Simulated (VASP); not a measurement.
# HfS2: band edges, masses and strain, part 9 of 10

Wanted: where the band edges of HfS2 lie, how heavy the carriers are and how strain moves the gap. The start is a computed cell from the Materials Project.

VASP 6.6.1, plane waves and PAW; the level of theory is named at each step.

So far, least gap on mesh and path (eV): step 3 (bands on a dense mesh, PBE) 1.17; step 5 (bands with spin-orbit coupling, PBE, spin-orbit coupling) 1.11; step 8 (bands on the mesh of the strain series, PBE) 1.17; step 10 (bands of the strained cell, strain hydrostatic -0.5 %, PBE) 1.12; step 18 (bands of the strained cell, PBE) 1.14.

**20. Bands of the strained cell**

Level of this step: PBE; plane waves and PAW (Hf_pv, S) (VASP).

Contents of INCAR:

```
SYSTEM = HfS2
PREC = Accurate
ENCUT = 400
EDIFF = 1E-06
NELM = 100
ISMEAR = 0
SIGMA = 0.02
LREAL = .FALSE.
ALGO = Normal
GGA = PE
NBANDS = 24
LASPH = .TRUE.
LORBIT = 11
LWAVE = .FALSE.
LCHARG = .FALSE.
KPAR = 4
ISIF = 2
```

Contents of POSCAR:

```
HfS2
1.0
    3.6396640000      0.0000000000      0.0000000000
   -1.8198320000      3.1678022100      0.0000000000
    0.0000000000      0.0000000000      6.0555620000
Hf S
1 2
Direct
    0.0000000000      0.0000000000      0.0000000000
    0.6670323502      0.3340637004      0.7625662066
    0.3329676498      0.6659362996      0.2374337934
```

Contents of KPOINTS:

```
Automatic mesh
0
Gamma
8 8 6
0 0 0
```

Contents of KPOINTS_OPT:

```
Line mode
16
Line-mode
Reciprocal
  0.00000000   0.00000000   0.00000000 GAMMA
 -0.66501236   0.33250618   0.00000000 X

 -0.66501236   0.33250618   0.00000000 X
 -0.50000000   0.00000000   0.00000000 S

 -0.50000000   0.00000000   0.00000000 S
 -0.50000000   0.00000000   0.50000000 R

 -0.50000000   0.00000000   0.50000000 R
 -0.66501236   0.33250618   0.50000000 A

 -0.66501236   0.33250618   0.50000000 A
  0.00000000   0.00000000   0.50000000 Z

  0.00000000   0.00000000   0.50000000 Z
  0.00000000   0.00000000   0.00000000 GAMMA

  0.00000000   0.00000000   0.00000000 GAMMA
  0.00000000  -0.50000000   0.00000000 Y

  0.00000000  -0.50000000   0.00000000 Y
 -0.33498764  -0.33250618   0.00000000 X1

 -0.33498764  -0.33250618   0.00000000 X1
 -0.33498764  -0.33250618   0.50000000 A1

 -0.33498764  -0.33250618   0.50000000 A1
  0.00000000  -0.50000000   0.50000000 T

  0.00000000  -0.50000000   0.50000000 T
  0.00000000  -0.50000000   0.00000000 Y

  0.00000000   0.00000000   0.50000000 Z
  0.00000000  -0.50000000   0.50000000 T
```

PAW data sets: Hf_pv and S (PBE family, release 64).

Launch:

```
$ mpirun -np 4 vasp_std
```

What it wrote:

```text
[... set-up lines as in an earlier step ...]
 entering main loop
       N       E                     dE             d eps       ncg     rms          rms(c)
DAV:   1     0.787611697010E+02    0.78761E+02   -0.88833E+03  5472   0.658E+02
DAV:   2    -0.198954731283E+02   -0.98657E+02   -0.94359E+02  6896   0.178E+02
DAV:   3    -0.247096054635E+02   -0.48141E+01   -0.47918E+01  7224   0.335E+01
DAV:   4    -0.247685265327E+02   -0.58921E-01   -0.58913E-01  6688   0.441E+00
[...]
DAV:  12    -0.229104734437E+02   -0.10148E-04   -0.25424E-05  6816   0.234E-02    0.192E-02
DAV:  13    -0.229104768417E+02   -0.33980E-05   -0.55604E-06  7120   0.100E-02    0.596E-03
DAV:  14    -0.229104772130E+02   -0.37135E-06   -0.57956E-07  5992   0.370E-03
   1 F= -.22910477E+02 E0= -.22910477E+02  d E =-.145084E-20
 Start KPOINTS_OPT (optional k-point list driver)
k-point batch [1-114\192]
       N       E                     dE             ncg
DAV:   1    -0.109715347916E+05   -0.66175E+05     5472
DAV:   2    -0.218783338614E+05   -0.10907E+05     6952
DAV:   3    -0.223964545841E+05   -0.51812E+03     7192
DAV:   4    -0.224030330269E+05   -0.65784E+01     6848
DAV:   5    -0.224031570314E+05   -0.12400E+00     7480
DAV:   6    -0.224031601817E+05   -0.31503E-02     7000
DAV:   7    -0.224031602738E+05   -0.92168E-04     7392
DAV:   8    -0.224031602764E+05   -0.26052E-05     4912
DAV:   9    -0.224031602769E+05   -0.44756E-06     5312
k-point batch [115-192\192]
       N       E                     dE             ncg
DAV:   1     0.304202400388E+03   -0.57152E+05     3776
DAV:   2    -0.710803485414E+04   -0.74122E+04     4768
DAV:   3    -0.745087635764E+04   -0.34284E+03     4896
DAV:   4    -0.745518999621E+04   -0.43136E+01     4616
DAV:   5    -0.745527078750E+04   -0.80791E-01     5096
DAV:   6    -0.745527281702E+04   -0.20295E-02     4736
DAV:   7    -0.745527287584E+04   -0.58825E-04     5112
DAV:   8    -0.745527287745E+04   -0.16112E-05     3200
DAV:   9    -0.745527287773E+04   -0.27837E-06     3704
```

Wall time 63 s (4 MPI ranks of Intel Xeon Platinum 8488C (Sapphire Rapids), shared host); peak memory 1.2 GiB; 4.1 min of CPU time.

OUTCAR, selected parts (step 20):

```text
  Total        0.1198161     -0.1156981      0.4309148      0.0000000     -0.0005897      0.0000000
  in kB        2.7494887     -2.6549914      9.8884501      0.0000000     -0.0135313      0.0000000
  external PRESSURE =       3.3276491 kB  Pullay stress =       0.0000000 kB

 POSITION                                       TOTAL-FORCE (eV/Angst)
 -----------------------------------------------------------------------------------
      0.00000      0.00000      0.00000         0.000000      0.000000      0.000000
      1.81983      1.05825      4.61777        -0.000000     -0.000700     -0.000585
     -0.00000      2.10955      1.43780         0.000000      0.000700      0.000585
 -----------------------------------------------------------------------------------
    total drift:                                0.000000      0.000000      0.000000

  FREE ENERGIE OF THE ION-ELECTRON SYSTEM (eV)
  ---------------------------------------------------
  free  energy   TOTEN  =       -22.9104772130 eV

  energy  without entropy=      -22.9104772130  energy(sigma->0) =      -22.91047721

[... 2 parts as in an earlier step ...]

[... 1 further part left out ...]
[key lines of the parts left out:]
E-fermi :   2.9549
```

The run ends at a pressure of 0.33 GPa, with forces up to 9.1e-4 eV/Å.

**21. Strained cell, atoms relaxed**

INCAR, as its differences from that of step 20:

```diff
@@ -10,3 +10,3 @@
 GGA = PE
-NBANDS = 24
+NBANDS = 17
 LASPH = .TRUE.
@@ -16,2 +16,5 @@
 KPAR = 4
+IBRION = 2
+NSW = 30
 ISIF = 2
+EDIFFG = -0.003
```

Contents of POSCAR:

```
HfS2
1.0
    3.6396640000      0.0000000000      0.0000000000
   -1.8198320000      3.1520420000      0.0000000000
    0.0000000000      0.0000000000      6.0252841900
Hf S
1 2
Direct
    0.0000000000      0.0000000000      0.0000000000
    0.6666670000      0.3333330000      0.7618284402
    0.3333330000      0.6666670000      0.2381715598
```

KPOINTS is that of step 20.

Launch:

```
$ mpirun -np 4 vasp_std
```

What it wrote:

```text
[... set-up lines as in an earlier step ...]
 entering main loop
       N       E                     dE             d eps       ncg     rms          rms(c)
DAV:   1     0.795553396482E+02    0.79555E+02   -0.95045E+03  1724   0.930E+02
DAV:   2    -0.201123327023E+02   -0.99668E+02   -0.97013E+02  2253   0.217E+02
DAV:   3    -0.246878939186E+02   -0.45756E+01   -0.45619E+01  2253   0.423E+01
DAV:   4    -0.247432713409E+02   -0.55377E-01   -0.55349E-01  2413   0.546E+00
[...]
DAV:  12    -0.229073013315E+02   -0.15564E-05   -0.25417E-05  2168   0.277E-02    0.286E-02
DAV:  13    -0.229073041497E+02   -0.28182E-05   -0.65474E-06  2060   0.145E-02    0.910E-03
DAV:  14    -0.229073043798E+02   -0.23010E-06   -0.82607E-07  1776   0.578E-03
   1 F= -.22907304E+02 E0= -.22907304E+02  d E =-.229073E+02
[...]
2 F= -.22907714E+02 E0= -.22907714E+02  d E =-.409539E-03
[...]
3 F= -.22907792E+02 E0= -.22907792E+02  d E =-.488010E-03
[...]
4 F= -.22907795E+02 E0= -.22907795E+02  d E =-.490263E-03
[...]
reached required accuracy - stopping structural energy minimisation
```

Elapsed: 24 s, on 4 MPI ranks; peak memory 0.72 GiB; 94 s of CPU time.

Parts of OUTCAR (step 21):

```text
  Total        0.1829517      0.1829518      0.4833016      0.0000000      0.0000000      0.0000000
  in kB        4.2404926      4.2404940     11.2020634      0.0000000      0.0000000      0.0000000
  external PRESSURE =       6.5610166 kB  Pullay stress =       0.0000000 kB

 POSITION                                       TOTAL-FORCE (eV/Angst)
 -----------------------------------------------------------------------------------
      0.00000      0.00000      0.00000        -0.000000      0.000000      0.000000
      1.81983      1.05068      4.58386         0.000000     -0.000000     -0.000173
     -0.00000      2.10136      1.44142        -0.000000      0.000000      0.000173
 -----------------------------------------------------------------------------------
    total drift:                               -0.000000     -0.000000      0.000000

  FREE ENERGIE OF THE ION-ELECTRON SYSTEM (eV)
  ---------------------------------------------------
  free  energy   TOTEN  =       -22.9077946431 eV

  energy  without entropy=      -22.9077946431  energy(sigma->0) =      -22.90779464

[... 2 parts as in an earlier step ...]

[... 2 further parts left out ...]
[key lines of the parts left out:]
E-fermi :   3.0778
```

**22. Bands of the strained cell**

INCAR, as its differences from that of step 21:

```diff
@@ -10,3 +10,3 @@
 GGA = PE
-NBANDS = 17
+NBANDS = 24
 LASPH = .TRUE.
@@ -16,5 +16,2 @@
 KPAR = 4
-IBRION = 2
-NSW = 30
 ISIF = 2
-EDIFFG = -0.003
```

Contents of POSCAR:

```
HfS2
1.0
    3.6396640000      0.0000000000      0.0000000000
   -1.8198320000      3.1520420000      0.0000000000
    0.0000000000      0.0000000000      6.0252841900
Hf S
1 2
Direct
    0.0000000000      0.0000000000      0.0000000000
    0.6666670000      0.3333330000      0.7607709697
    0.3333330000      0.6666670000      0.2392290303
```

KPOINTS is that of step 21.

Contents of KPOINTS_OPT:

```
Line mode
16
Line-mode
Reciprocal
  0.00000000   0.00000000   0.00000000 GAMMA
  0.50000000   0.00000000   0.00000000 M

  0.50000000   0.00000000   0.00000000 M
  0.33333333   0.33333333   0.00000000 K

  0.33333333   0.33333333   0.00000000 K
  0.00000000   0.00000000   0.00000000 GAMMA

  0.00000000   0.00000000   0.00000000 GAMMA
  0.00000000   0.00000000   0.50000000 A

  0.00000000   0.00000000   0.50000000 A
  0.50000000   0.00000000   0.50000000 L

  0.50000000   0.00000000   0.50000000 L
  0.33333333   0.33333333   0.50000000 H

  0.33333333   0.33333333   0.50000000 H
  0.00000000   0.00000000   0.50000000 A

  0.50000000   0.00000000   0.50000000 L
  0.50000000   0.00000000   0.00000000 M

  0.33333333   0.33333333   0.00000000 K
  0.33333333   0.33333333   0.50000000 H
```

Launch:

```
$ mpirun -np 4 vasp_std
```

What it wrote:

```text
[... set-up lines as in an earlier step ...]
 entering main loop
       N       E                     dE             d eps       ncg     rms          rms(c)
DAV:   1     0.792244880809E+02    0.79224E+02   -0.89037E+03  2400   0.660E+02
DAV:   2    -0.198448023770E+02   -0.99069E+02   -0.94492E+02  3024   0.179E+02
DAV:   3    -0.246891798529E+02   -0.48444E+01   -0.48226E+01  3128   0.341E+01
DAV:   4    -0.247484502010E+02   -0.59270E-01   -0.59260E-01  2976   0.443E+00
[...]
DAV:  12    -0.229077909967E+02   -0.88784E-05   -0.25267E-05  2920   0.233E-02    0.191E-02
DAV:  13    -0.229077942783E+02   -0.32816E-05   -0.56396E-06  3120   0.100E-02    0.575E-03
DAV:  14    -0.229077946355E+02   -0.35715E-06   -0.58945E-07  2608   0.371E-03
   1 F= -.22907795E+02 E0= -.22907795E+02  d E =-.434923E-25
 Start KPOINTS_OPT (optional k-point list driver)
k-point batch [1-50\144]
       N       E                     dE             ncg
DAV:   1    -0.475868783061E+04   -0.26822E+05     2408
DAV:   2    -0.950720719829E+04   -0.47485E+04     2984
DAV:   3    -0.973448688784E+04   -0.22728E+03     3200
DAV:   4    -0.973731469879E+04   -0.28278E+01     2888
DAV:   5    -0.973736802546E+04   -0.53327E-01     3296
DAV:   6    -0.973736937435E+04   -0.13489E-02     2992
DAV:   7    -0.973736941315E+04   -0.38802E-04     3320
DAV:   8    -0.973736941424E+04   -0.10912E-05     2176
DAV:   9    -0.973736941442E+04   -0.17652E-06     2336
[...]
k-point batch [101-144\144]
       N       E                     dE             ncg
DAV:   1     0.268677079129E+03   -0.30924E+05     2112
DAV:   2    -0.397318437938E+04   -0.42419E+04     2704
DAV:   3    -0.416879404803E+04   -0.19561E+03     2832
DAV:   4    -0.417117106208E+04   -0.23770E+01     2608
DAV:   5    -0.417121586163E+04   -0.44800E-01     2912
DAV:   6    -0.417121699546E+04   -0.11338E-02     2656
DAV:   7    -0.417121702902E+04   -0.33566E-04     2888
DAV:   8    -0.417121702994E+04   -0.92081E-06     1832
```

Elapsed: 38 s, on 4 MPI ranks; peak memory 0.88 GiB.

OUTCAR, selected parts (step 22):

```text
  Total        0.1832956      0.1832956      0.4847492      0.0000000      0.0000000      0.0000000
  in kB        4.2484621      4.2484635     11.2356152      0.0000000      0.0000000      0.0000000
  external PRESSURE =       6.5775136 kB  Pullay stress =       0.0000000 kB

 POSITION                                       TOTAL-FORCE (eV/Angst)
 -----------------------------------------------------------------------------------
      0.00000      0.00000      0.00000         0.000000      0.000000      0.000000
      1.81983      1.05068      4.58386        -0.000000      0.000000     -0.000283
     -0.00000      2.10136      1.44142         0.000000     -0.000000      0.000283
 -----------------------------------------------------------------------------------
    total drift:                               -0.000000     -0.000000      0.000000

  FREE ENERGIE OF THE ION-ELECTRON SYSTEM (eV)
  ---------------------------------------------------
  free  energy   TOTEN  =       -22.9077946355 eV

  energy  without entropy=      -22.9077946355  energy(sigma->0) =      -22.90779464

[... 2 parts as in an earlier step ...]

[... 1 further part left out ...]
[key lines of the parts left out:]
E-fermi :   3.0693
```

Electronic bands along the path, in eV, zero at the valence-band top; v1 is the highest filled band, c1 the lowest empty one:

| point | v4 | v3 | v2 | v1 | c1 | c2 | c3 | c4 |
| --- | --- | --- | --- | --- | --- | --- | --- | --- |
| Γ | -2.70 | -0.05 | -0.04 | -0.04 | 2.03 | 2.03 | 2.66 | 5.50 |
| M | -2.41 | -2.40 | -1.79 | -1.23 | 1.29 | 4.06 | 4.09 | 6.32 |
| K | -3.42 | -2.05 | -2.05 | -1.61 | 2.64 | 3.72 | 3.72 | 5.70 |
| Γ | -2.70 | -0.05 | -0.04 | -0.04 | 2.03 | 2.03 | 2.66 | 5.50 |
| A | -2.67 | -1.65 | -0.14 | -0.14 | 2.00 | 2.00 | 2.91 | 5.84 |
| L | -2.52 | -2.28 | -1.04 | -0.90 | 1.15 | 4.05 | 4.13 | 5.84 |
| H | -3.58 | -2.05 | -1.77 | -1.77 | 2.80 | 3.41 | 3.41 | 6.24 |
| A | -2.67 | -1.65 | -0.14 | -0.14 | 2.00 | 2.00 | 2.91 | 5.84 |
| jump to L | -2.52 | -2.28 | -1.04 | -0.90 | 1.15 | 4.05 | 4.13 | 5.84 |
| M | -2.41 | -2.40 | -1.79 | -1.23 | 1.29 | 4.06 | 4.09 | 6.32 |
| jump to K | -3.42 | -2.05 | -2.05 | -1.61 | 2.64 | 3.72 | 3.72 | 5.70 |
| H | -3.58 | -2.05 | -1.77 | -1.77 | 2.80 | 3.41 | 3.41 | 6.24 |

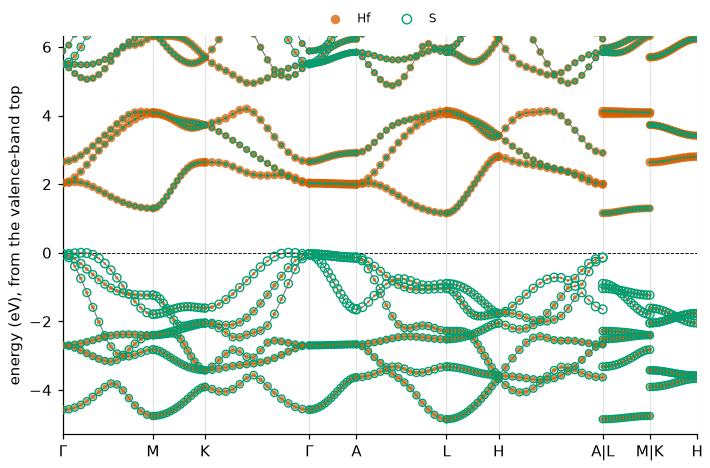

Electronic bands along the path; dots are coloured as in the legend, and their area grows with the weight.

Between step 8 and this run (strain along z -0.5 %) the value for the least gap on mesh and path moves from 1.17 eV to 1.15 eV.

**23. Strained cell, atoms relaxed**

INCAR, as its differences from that of step 22:

```diff
@@ -10,3 +10,3 @@
 GGA = PE
-NBANDS = 24
+NBANDS = 17
 LASPH = .TRUE.
@@ -16,2 +16,5 @@
 KPAR = 4
+IBRION = 2
+NSW = 30
 ISIF = 2
+EDIFFG = -0.003
```

Contents of POSCAR:

```
HfS2
1.0
    3.6396640000      0.0000000000      0.0000000000
   -1.8198320000      3.1520420000      0.0000000000
    0.0000000000      0.0000000000      6.0858398100
Hf S
1 2
Direct
    0.0000000000      0.0000000000      0.0000000000
    0.6666670000      0.3333330000      0.7618284402
    0.3333330000      0.6666670000      0.2381715598
```

KPOINTS is that of step 22.

Launch:

```
$ mpirun -np 4 vasp_std
```

What it wrote:

```text
[... set-up lines as in an earlier step ...]
 entering main loop
       N       E                     dE             d eps       ncg     rms          rms(c)
DAV:   1     0.772665247728E+02    0.77267E+02   -0.95712E+03  1732   0.926E+02
DAV:   2    -0.203703373318E+02   -0.97637E+02   -0.95241E+02  2249   0.214E+02
DAV:   3    -0.247067364562E+02   -0.43364E+01   -0.43255E+01  2267   0.414E+01
DAV:   4    -0.247609017999E+02   -0.54165E-01   -0.54137E-01  2386   0.535E+00
[...]
DAV:  12    -0.229118088569E+02   -0.33775E-06   -0.27820E-05  2174   0.286E-02    0.289E-02
DAV:  13    -0.229118117675E+02   -0.29106E-05   -0.68599E-06  2126   0.149E-02    0.889E-03
DAV:  14    -0.229118119947E+02   -0.22728E-06   -0.80681E-07  1757   0.578E-03
   1 F= -.22911812E+02 E0= -.22911812E+02  d E =-.229118E+02
[...]
2 F= -.22912317E+02 E0= -.22912317E+02  d E =-.505480E-03
[...]
3 F= -.22912424E+02 E0= -.22912424E+02  d E =-.612325E-03
[...]
4 F= -.22912427E+02 E0= -.22912427E+02  d E =-.615505E-03
[...]
reached required accuracy - stopping structural energy minimisation
```

Run time: 27 s. Hardware: 4 MPI ranks; peak memory 0.73 GiB; 1.7 min of CPU time.

From OUTCAR (step 23):

```text
  Total        0.1644288      0.1644289      0.3944879      0.0000000      0.0000000      0.0000000
  in kB        3.7732422      3.7732434      9.0525396      0.0000000      0.0000000      0.0000000
  external PRESSURE =       5.5330084 kB  Pullay stress =       0.0000000 kB

 POSITION                                       TOTAL-FORCE (eV/Angst)
 -----------------------------------------------------------------------------------
      3.63966      0.00000      0.00000         0.000000      0.000000      0.000000
      1.81983      1.05068      4.64345        -0.000000     -0.000000      0.000029
     -0.00000      2.10136      1.44239         0.000000      0.000000     -0.000029
 -----------------------------------------------------------------------------------
    total drift:                               -0.000000     -0.000000     -0.000000

  FREE ENERGIE OF THE ION-ELECTRON SYSTEM (eV)
  ---------------------------------------------------
  free  energy   TOTEN  =       -22.9124274992 eV

  energy  without entropy=      -22.9124274992  energy(sigma->0) =      -22.91242750

[... 2 parts as in an earlier step ...]

[... 2 further parts left out ...]
[key lines of the parts left out:]
E-fermi :   2.9809
```

The relaxation ends 0.2 meV an atom lower, with a largest force of 2.9e-5 eV/Å.

(Continued in part 10 of 10.)

[Lines on the potential files, build, host, timing and source positions are cut from VASP's logs without a mark.]

[Logs are printed without paths, hosts, clocks, repeated set-up lines and the standing remarks that a program may print on its own settings, such as how far it seeks lower states.]

[Hosts, paths, dates, database ids (printed as entryN), source tags and the programs' standing remarks are cut or masked in the printed files.]

[In band tables of VASP the shares of atoms and orbitals are scaled to a sum of 1 inside the atoms' spheres.]
